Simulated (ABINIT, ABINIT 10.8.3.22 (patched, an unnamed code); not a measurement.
## CsBr (Pm-3m): G0W0 on several meshes in ABINIT

Aim: the GW shift of CsBr (Pm-3m) against the k mesh.

Calculated with ABINIT 10.8.3.22 (patched build); PBE and many-body steps on it, plane waves.

The database entry behind the starting cell differs from later determinations by our own check (0.1 to 0.3 % short, probably kX units), so it need not match the best structure at ambient conditions.

### Step 1. The starting structure

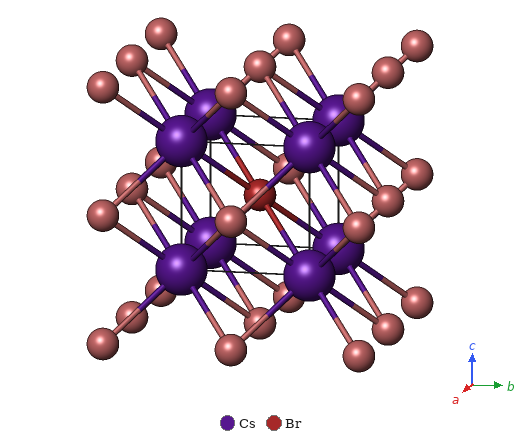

The starting structure, seen slightly off an axis (caesium purple, bromine red). Some periodic images of atoms are drawn too.

As a file:

```cif
data_structure
_symmetry_space_group_name_H-M 'Pm-3m'
_symmetry_Int_Tables_number 221
_cell_length_a 4.2860
_cell_length_b 4.2860
_cell_length_c 4.2860
_cell_angle_alpha 90.000
_cell_angle_beta 90.000
_cell_angle_gamma 90.000
_cell_volume 78.73
loop_
_atom_site_label
_atom_site_type_symbol
_atom_site_symmetry_multiplicity
_atom_site_Wyckoff_symbol
_atom_site_fract_x
_atom_site_fract_y
_atom_site_fract_z
_atom_site_occupancy
Cs1 Cs 1 a 0.00000 0.00000 0.00000 1
Br1 Br 1 b 0.50000 0.50000 0.50000 1
```

The cell and positions come from the Crystallography Open Database and are kept as given unless a step says otherwise. Spin-orbit coupling is left out unless a step names it.

### Step 2. Empty states on the mesh, 2×2×2 mesh, 147 bands

This step: ABINIT 10.8.3.22 (patched build); DFT, PBE, plane waves, norm-conserving pseudopotentials.

The sums over transitions need many empty states on a uniform mesh; this step solves for them.

Contents of run.abi:

```
acell 3*1.0 Angstrom
rprim 
  4.286000000000 0.000000000000 0.000000000000
  0.000000000000 4.286000000000 0.000000000000
  0.000000000000 0.000000000000 4.286000000000
ntypat 2
znucl 55 35
natom 2
typat 1 2
xred 
  0.000000000000 0.000000000000 0.000000000000
  0.500000000000 0.500000000000 0.500000000000
pp_dirpath "pseudos"
pseudos "Cs.upf, Br.upf"
ecut 19
ngkpt 2 2 2
nshiftk 1
shiftk 0 0 0
kptopt 1
chksymbreak 0
iscf -2
irdden 1
istwfk *1
nband 147
nbdbuf 12
tolwfr 1e-09
nstep 60
prtvol 0
indata_prefix "in"
outdata_prefix "out"
tmpdata_prefix "tmp"
```

Launch:

```sh
$ abinit run.abi > log
```

Numbers of over 12 decimals in the logs are rounded to 6 here.

The log of the run:

```text
.Version 10.8.3.22 of ABINIT. v10.8.2 released Aug 2026.

 Symmetries : space group Pm -3 m (#221); Bravais cP (primitive cubic)
[... echo of the input left out ...]
== DATASET  1 ==================================================================
-   mpi_nproc: 1, omp_nthreads: -1 (-1 if OMP is not activated)

--- !DatasetInfo
iteration_state: {dtset: 1, }
dimensions: {natom: 2, nkpt: 4, mband: 147, nsppol: 1, nspinor: 1, nspden: 1, mpw: 2176, }
cutoff_energies: {ecut:  19.0, pawecutdg:  -1.0, }
[...]
2.62329    2.62522    2.62522    2.76256    2.76256    2.76256    2.77668    2.77668
   2.77668    2.77973    2.84814    2.84814    2.84814    2.85439    2.90296    2.90296
   2.90400    2.90687    2.90687
 prteigrs : prtvol=0 or 1, do not print more k-points.

== END DATASET(S) ==============================================================
================================================================================

 -outvars: echo values of variables after computation  --------
            nband         147
             nkpt           4
          spgroup         221
 [... the other variables as echoed above ...]

 Calculation completed.
```

Wall time 64 s (1 MPI rank of Arm Neoverse N1, shared host); peak memory 0.08 GiB.

This step gave:

| Quantity | Value |
| --- | --- |
| gap | 4.527 eV |
| k of the valence top | 0, 0, 0 |
| k of the conduction bottom | 0, 0, 0 |
| least direct gap | 4.527 eV |
| k points computed | 4 |
| lowest point of the top converged band, above the valence top | 69.2854 eV |

On this mesh the gap is 4.527 eV.

The density comes from a self-consistent run that is not shown.

### Step 3. Screening, 2×2×2 mesh, 60 bands, screening to 114.3 eV

The RPA dielectric matrix is built and inverted for each q.

This step: RPA screening on PBE, plane waves, norm-conserving pseudopotentials.

Edit run.abi of step 2 so:

```diff
@@ -20,10 +20,11 @@
 chksymbreak 0
-iscf -2
-irdden 1
 istwfk *1
-nband 147
-nbdbuf 12
-tolwfr 1e-09
-nstep 60
-prtvol 0
+occopt 1
+irdwfk 1
+optdriver 3
+nband 60
+ecuteps 4.2
+inclvkb 2
+awtr 1
+symchi 1
 indata_prefix "in"
```

Launch:

```sh
$ abinit run.abi > log
```

The log of the run:

```text
.Version 10.8.3.22 of ABINIT. v10.8.2 released Aug 2026.

 Symmetries : space group Pm -3 m (#221); Bravais cP (primitive cubic)
[... echo of the input left out ...]
== DATASET  1 ==================================================================
-   mpi_nproc: 1, omp_nthreads: -1 (-1 if OMP is not activated)

--- !DatasetInfo
iteration_state: {dtset: 1, }
dimensions: {natom: 2, nkpt: 4, mband: 60, nsppol: 1, nspinor: 1, nspden: 1, mpw: 2176, }
cutoff_energies: {ecut:  19.0, pawecutdg:  -1.0, }
electrons: {nelect:   1.60000000E+01, charge:   0.00000000E+00, occopt:   1.00000000E+00, tsmear:   1.00000000E-02, }

 SCREENING: Calculation of the susceptibility and dielectric matrices

 Based on a program developped by R.W. Godby, V. Olevano, G. Onida, and L. Reining.
 Incorporated in ABINIT by V. Olevano, G.-M. Rignanese, and M. Torrent.
.Using double precision arithmetic ; gwpc =  8

[... cell and pseudopotentials left out ...]
--------------------------------------------------------------------------------

 ==== K-mesh for the wavefunctions ====
 Number of points in the irreducible wedge :     4
[... list of points left out ...]
 Together with 48 symmetry operations and time-reversal symmetry
 yields     8 points in the full Brillouin Zone.

 ==== Q-mesh for the screening function ====
 Number of points in the irreducible wedge :     4
[... list of points left out ...]
 Together with 48 symmetry operations and time-reversal symmetry
 yields     8 points in the full Brillouin Zone.

 setmesh: FFT mesh size selected  =    24x   24x   24
          total number of points  =        13824

 vcoul_init : cutoff-mode = AUXILIARY_FUNCTION
 q-points for optical limit:   1
     1)      0.000010    0.000020    0.000030

- screening: taking advantage of time-reversal symmetry
- Maximum band index for partially occupied states nbvw = 8
- Remaining bands to be divided among processors   nbcw = 52
- Number of bands treated by each node ~52

 Number of electrons calculated from density =   16.0000; Expected =   16.0000
 average of density, n =  0.030114
 r_s =    1.9940
 omega_plasma =   16.7394 [eV]

 calculating chi0 at frequencies [eV] :
  1    0.000000E+00    0.000000E+00
  2    0.000000E+00    1.673937E+01

--------------------------------------------------------------------------------
  q-point number  1        q = ( 0.000000, 0.000000, 0.000000) [r.l.u.]
--------------------------------------------------------------------------------
[... chi0 elements left out ...]
 For q-point:  0.000010 0.000020 0.000030
  dielectric constant =   3.3766
  dielectric constant without local fields =   3.9758

  Average fulfillment of the sum rule on Im[epsilon] for q-point    1 :     70.91  [%]
[... wings left out ...]
  q-point number  2        q = ( 0.500000, 0.000000, 0.000000) [r.l.u.]
--------------------------------------------------------------------------------
[... chi0 elements left out ...]
  Average fulfillment of the sum rule on Im[epsilon] for q-point    2 :     83.58  [%]

 [... 2 further q-points ...]
```

The job ended after 9.3 s (1 MPI rank; peak memory 0.12 GiB).

Numbers from this step:

```yaml
eps_infinity_with_local_fields_on_this_mesh_along_the_program_s_q_direction: 3.377
the_same_without_local_fields: 3.976
plasma_frequency: 16.74 eV
plane_waves_in_the_screening_matrix: 203
```

Local fields lower ε∞ by 15 %. On a Γ-centred mesh this coarse the value itself is usually too large, while a short band sum pulls it down.

### Step 4. 2×2×2

The self-energy is evaluated for the states that the input lists, and the levels follow from it, in one-shot runs by the linearised quasiparticle equation.

This step: G0W0 on PBE, plane waves, norm-conserving pseudopotentials.

Edit run.abi of step 3 so:

```diff
@@ -23,8 +23,15 @@
 irdwfk 1
-optdriver 3
+optdriver 4
 nband 60
+gwcalctyp 0
+ecutsigx 19
+symsigma 1
+nkptgw 1
+kptgw 
+  0.0000000000 0.0000000000 0.0000000000
+bdgw 
+  6 11
 ecuteps 4.2
-inclvkb 2
-awtr 1
-symchi 1
+irdscr 1
+ppmodel 1
 indata_prefix "in"
```

Launch:

```sh
$ abinit run.abi > log
```

The log of the run:

```text
.Version 10.8.3.22 of ABINIT. v10.8.2 released Aug 2026.

 Symmetries : space group Pm -3 m (#221); Bravais cP (primitive cubic)
[... echo of the input left out ...]
== DATASET  1 ==================================================================
-   mpi_nproc: 1, omp_nthreads: -1 (-1 if OMP is not activated)

--- !DatasetInfo
iteration_state: {dtset: 1, }
dimensions: {natom: 2, nkpt: 4, mband: 60, nsppol: 1, nspinor: 1, nspden: 1, mpw: 2176, }
cutoff_energies: {ecut:  19.0, pawecutdg:  -1.0, }
electrons: {nelect:   1.60000000E+01, charge:   0.00000000E+00, occopt:   1.00000000E+00, tsmear:   1.00000000E-02, }

 SIGMA: Calculation of the GW corrections

 Based on a program developped by R.W. Godby, V. Olevano, G. Onida, and L. Reining.
 Incorporated in ABINIT by V. Olevano, G.-M. Rignanese, and M. Torrent.
.Using double precision arithmetic ; gwpc =  8

[... cell and pseudopotentials left out ...]
--------------------------------------------------------------------------------

 ==== K-mesh for the wavefunctions ====
 Number of points in the irreducible wedge :     4
[... list of points left out ...]
 Together with 48 symmetry operations and time-reversal symmetry
 yields     8 points in the full Brillouin Zone.

 ==== Q-mesh for screening function ====
 Number of points in the irreducible wedge :     4
[... list of points left out ...]
 Together with 48 symmetry operations and time-reversal symmetry
 yields     8 points in the full Brillouin Zone.

 vcoul_init : cutoff-mode = AUXILIARY_FUNCTION
 q-points for optical limit:   1
     1)      0.000010    0.000020    0.000030
 setmesh: FFT mesh size selected  =    32x   32x   32
          total number of points  =        32768

 Number of electrons calculated from density =   16.0000; Expected =   16.0000
 average of density, n =  0.030114
 r_s =    1.9940
 omega_plasma =   16.7394 [eV]

 === KS Band Gaps ===
  >>>> For spin  1
   Minimum direct gap =   4.5267 [eV], located at k-point      :   0.0000  0.0000  0.0000
   Fundamental gap    =   4.5267 [eV], Top of valence bands at :   0.0000  0.0000  0.0000
                                       Bottom of conduction at :   0.0000  0.0000  0.0000
 SIGMA fundamental parameters:
 PLASMON POLE MODEL  1
 number of plane-waves for SigmaX                 2103
 number of plane-waves for SigmaC and W            203
 number of plane-waves for wavefunctions          2103
 number of bands                                    60
 number of independent spin polarizations            1
 number of spinorial components                      1
 number of k-points in IBZ                           4
 number of q-points in IBZ                           4
 number of symmetry operations                      48
 number of k-points in BZ                            8
 number of q-points in BZ                            8
 number of frequencies for dSigma/dE                 9
 frequency step for dSigma/dE [eV]                0.25
 number of omega for Sigma on real axis              0
 max omega for Sigma on real axis  [eV]           0.00
 zcut for avoiding poles [eV]                     0.10

 EPSILON^-1 parameters (SCR file):
 dimension of the eps^-1 matrix on file            203
 dimension of the eps^-1 matrix used               203
 number of plane-waves for wavefunctions          2103
 number of bands                                    60
 number of q-points in IBZ                           4
 number of frequencies                               2
 number of real frequencies                          1
 number of imag frequencies                          1

 matrix elements of self-energy operator (all in [eV])

 Perturbative Calculation

--- !SelfEnergy_ee
iteration_state: {dtset: 1, }
kpoint     : [   0.000,    0.000,    0.000, ]
spin       : 1
KS_gap     :    4.527
QP_gap     :    6.265
Delta_QP_KS:    1.738
data: !SigmaeeData |
     Band     E0 <VxcDFT>   SigX SigC(E0)      Z dSigC/dE  Sig(E)    E-E0       E
        6   1.366 -12.789 -16.375   2.444   0.816  -0.225 -13.721  -0.932   0.433
        7   1.366 -12.789 -16.375   2.444   0.816  -0.225 -13.721  -0.932   0.433
        8   1.366 -12.789 -16.375   2.444   0.816  -0.225 -13.721  -0.932   0.433
        9   5.892  -7.224  -3.143  -3.134   0.851  -0.175  -6.418   0.806   6.699
       10   6.295  -7.280  -3.266  -2.999   0.845  -0.183  -6.421   0.858   7.153
       11   6.295  -7.280  -3.266  -2.999   0.845  -0.183  -6.421   0.858   7.153

== END DATASET(S) ==============================================================
================================================================================

 -outvars: echo values of variables after computation  --------
           etotal      0.0000000000E+00
            nband          60
             nkpt           4
          spgroup         221
 [... the other variables as echoed above ...]

 Calculation completed.
```

Run time: 8.2 s. Hardware: 1 MPI rank; peak memory 0.13 GiB.

Numbers from this step:

* G0W0 gap on the points computed: 6.266 eV
* starting gap on the mesh: 4.527 eV
* k of the valence top: 0, 0, 0
* k of the conduction bottom: 0, 0, 0
* Z at the valence top: 0.816
* Z at the conduction bottom: 0.851
* least direct G0W0 gap on the computed points: 6.266 eV

The gap on the mesh goes from 4.53 eV to 6.27 eV, a correction of +1.74 eV.

### Step 5. Empty states on the mesh, 4×4×4 mesh, 66 bands

This step: DFT, PBE, plane waves, norm-conserving pseudopotentials.

Edit run.abi of step 4 so:

```diff
@@ -15,3 +15,3 @@
 ecut 19
-ngkpt 2 2 2
+ngkpt 4 4 4
 nshiftk 1
@@ -20,18 +20,10 @@
 chksymbreak 0
+iscf -2
+irdden 1
 istwfk *1
-occopt 1
-irdwfk 1
-optdriver 4
-nband 60
-gwcalctyp 0
-ecutsigx 19
-symsigma 1
-nkptgw 1
-kptgw 
-  0.0000000000 0.0000000000 0.0000000000
-bdgw 
-  6 11
-ecuteps 4.2
-irdscr 1
-ppmodel 1
+nband 66
+nbdbuf 6
+tolwfr 1e-09
+nstep 60
+prtvol 0
 indata_prefix "in"
```

Launch:

```sh
$ abinit run.abi > log
```

The log of the run:

```text
.Version 10.8.3.22 of ABINIT. v10.8.2 released Aug 2026.

 Symmetries : space group Pm -3 m (#221); Bravais cP (primitive cubic)
[... echo of the input left out ...]
== DATASET  1 ==================================================================
-   mpi_nproc: 1, omp_nthreads: -1 (-1 if OMP is not activated)

--- !DatasetInfo
iteration_state: {dtset: 1, }
dimensions: {natom: 2, nkpt: 10, mband: 66, nsppol: 1, nspinor: 1, nspden: 1, mpw: 2176, }
cutoff_energies: {ecut:  19.0, pawecutdg:  -1.0, }
[...]
1.33050    1.33050    1.33050    1.36919    1.39749    1.39749    1.39749    1.41366
   1.41366    1.41366    1.44145    1.44145    1.44145    1.44983    1.44983    1.52063
   1.52064    1.52073
 prteigrs : prtvol=0 or 1, do not print more k-points.

== END DATASET(S) ==============================================================
================================================================================

 -outvars: echo values of variables after computation  --------
            nband          66
             nkpt          10
          spgroup         221
 [... the other variables as echoed above ...]

 Calculation completed.
```

Run time: 48 s. Hardware: 1 MPI rank; peak memory 0.08 GiB.

Numbers from this step:

```yaml
gap: 4.527 eV
k_of_the_valence_top: 0, 0, 0
k_of_the_conduction_bottom: 0, 0, 0
least_direct_gap: 4.527 eV
k_points_computed: 10
lowest_point_of_the_top_converged_band_above_the_valence_top: 37.38 eV
```

On this mesh the gap is 4.527 eV.

(Continued in part 2 of 2.)

[Paths, hosts, dates, memory and timing lines, banners, echoed tables and standing remarks are left out of the program output.]

[Logs are printed without paths, hosts, clocks, repeated set-up lines and the standing remarks that a program may print on its own settings, such as how far it seeks lower states.]

[Runs of the session that timed out or met a known fault of the program may be left out.]

[Hosts, paths, dates, database ids (printed as entryN), source tags and the programs' standing remarks are cut or masked in the printed files.]

[G0W0 gaps are taken among the corrected bands and points alone; a level outside them can change the order at an edge.]

[Where the unnamed code stands beside ABINIT at settings called matched, ABINIT's density can come from a denser mesh and the files from another edition; pairs whose starting gaps differed by over 0.03 eV were left out, so agreement reads better than it is.]
